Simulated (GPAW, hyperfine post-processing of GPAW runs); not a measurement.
# KMnO2: isotropic lines and sites in a paramagnetic 17O spectrum

Calculated values: DFT, revPBE+U, plane-wave PAW, GPAW setups, collinear spin, scalar-relativistic (GPAW), contact and point-dipole shifts scaled to 320 K with Θ = 0 K (a pure Curie law); spin-only moments, above the ordering temperature.

```
Mn K O
1.0
     6.53988    0.00000    0.00000
     0.00000    6.68262    0.00000
     0.00000    0.00000    2.90684
Mn K O
2 2 4
Direct
  0.00000 0.50000 0.50000
  0.50000 0.00000 0.00000
  0.50000 0.50000 0.50000
  0.00000 0.00000 0.00000
  0.15804 0.61225 0.00000
  0.34196 0.11225 0.50000
  0.84196 0.38775 0.00000
  0.65804 0.88775 0.50000
```

17O MAS at 4.7 T (27.1 MHz), 30 kHz, 320 K; contact and dipolar shift alone, no orbital or quadrupolar part; lines under 1.5 % of the strongest are left out. Lines of the NMR spectrum (strongest = 100):

| position (ppm) | intensity |
| --- | --- |
| 891.3 | 2.5 |
| 1996.7 | 10 |
| 3102.2 | 22 |
| 4207.6 | 48 |
| 5313.0 | 21 |
| 6418.4 | 48 |
| 7523.9 | 100 |
| 8629.3 | 50 |
| 9734.7 | 9.2 |
| 10840.1 | 1.9 |

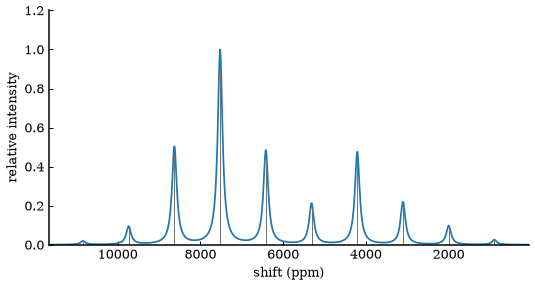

The NMR spectrum, broadened with Lorentzians of width 138 ppm; bars mark the lines.

Q: Find the isotropic shifts among the lines and assign them to the O sites.

Sidebands are spaced by 1105 ppm (the spinning rate over the resonance of 27.1 MHz). An isotropic line need not be the tallest: it is the area-weighted centre of its own family of sidebands, and the one that stays put when the rate is changed. Isotropic shifts: 6418 ppm for atom 5 and the 3 atoms equivalent to it (bonded to 2 Mn at 1.93 Å), reduced anisotropy -4547 ppm.

The run (GPAW, SCF, revPBE+U, spin-polarised, KMnO2, 8 atoms, k-mesh 3×3×7, cutoff 500 eV) took 84 s on 4 MPI ranks of Arm Neoverse N1, shared host.

[Logs are printed without paths, hosts, clocks, repeated set-up lines and the standing remarks that a program may print on its own settings, such as how far it seeks lower states.]

[Hosts, paths, dates, database ids (printed as entryN), source tags and the programs' standing remarks are cut or masked in the printed files.]
